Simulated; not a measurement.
The crystal is CdTe (F-43m).

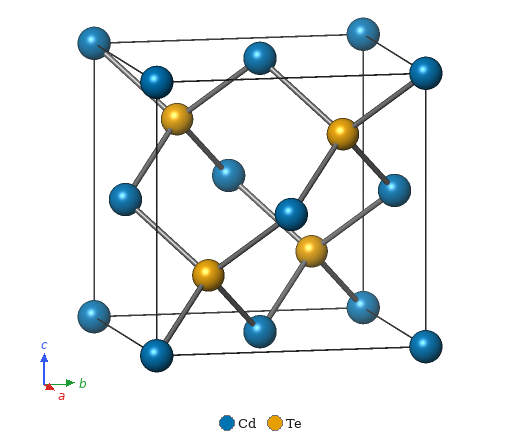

The structure (cadmium blue, tellurium orange). Bonds to atoms that aren't drawn are left out. Some periodic images of atoms are drawn too.

It takes space group F-43m (No. 216, cubic). Conventional cell: a = 6.480 Å, b = 6.480 Å, c = 6.480 Å, α = 90.00°, β = 90.00°, γ = 90.00°. Nearest to Cd lie 4 Te at 2.81 Å. Nearest to Te lie 4 Cd at 2.81 Å. Farther neighbours and most contacts between anions are not listed.

```xyz
2
Lattice="0.0000 3.2400 3.2400 3.2400 0.0000 3.2400 3.2400 3.2400 0.0000" Properties=species:S:1:pos:R:3 pbc="T T T"
Cd    0.0000    0.0000    0.0000
Te    1.6200    1.6200    1.6200
```

The cell and positions come from the Crystallography Open Database and are kept as given unless a step says otherwise. Spin-orbit coupling is left out unless a run names it. PAW set soft_1, made with PBE.

Gaps computed with an electronic-structure code without a self-energy: PBE 0.77 eV, HSE06 1.65 eV, PBE0 2.29 eV and DDH-PBE0 1.45 eV. The mean ε∞ by PBE perturbation theory is 8.67.

Estimate the G0W0@PBE gap with 4×4×4 mesh, 436 empty bands, screening to 200 eV, default PAW files.

About 1.33 eV: on its mesh the run moves the gap from 0.76 eV by +0.57 eV. Among the scalar-relativistic levels given, DDH-PBE0 is nearest (+0.12 eV). One-shot corrections scale roughly with one over ε∞, here 0.12. Bands and cutoff are finite, so the gap is not at the basis limit. The miss can reach some tenths of an eV and take either sign; the mesh is an error of its own. The 4×4×4 mesh is coarse for this cell (its supercell is 18 Å along the shortest edge). The RPA ε∞ on it, from the PBE start, is 26.19; such meshes misread the long-range screening, most where the gap is narrow. The RPA ε∞ on this mesh reaches over 25; with a narrow direct gap a coarse mesh can overstate it, and the correction is then too small. The many-body steps are scalar-relativistic: spin-orbit coupling is not in them.

Wall times in the study that this comes from, which may hold more runs than are used here (CdTe, 2 atoms, cutoff 420 eV), all on 1 × NVIDIA H100 80GB HBM3 (shared by up to 6 runs) with 3 threads of AMD EPYC 7R13 (Zen 3), shared host:

| run | level | k-mesh | empty bands | screening cutoff | frequencies | wall time |
| --- | --- | --- | --- | --- | --- | --- |
| SCF and bands | PBE | 6×6×6 | – | – | – | 17 s |
| G0W0 | PBE | 4×4×4 | 436 | 200 eV | contour deformation | 26 s |
| SCF and bands | HSE06 | 4×4×4 | – | – | – | 25 s |
| dielectric response | PBE | 6×6×6 | – | – | – | 33 s |
| SCF and bands | PBE0 | 4×4×4 | – | – | – | 24 s |
| SCF and bands | dielectric-dependent PBE0 | 4×4×4 | – | – | – | 36 s |

[Paths, hosts, dates, memory and timing lines, banners, echoed tables and standing remarks are left out of the program output.]

[Logs are printed without paths, hosts, clocks, repeated set-up lines and the standing remarks that a program may print on its own settings, such as how far it seeks lower states.]

[Runs of the session that timed out or met a known fault of the program may be left out.]

[Cells called generated may have been cut or substituted from an entry of the Crystallography Open Database or the Materials Project.]

[Hosts, paths, dates, database ids (printed as entryN), source tags and the programs' standing remarks are cut or masked in the printed files.]
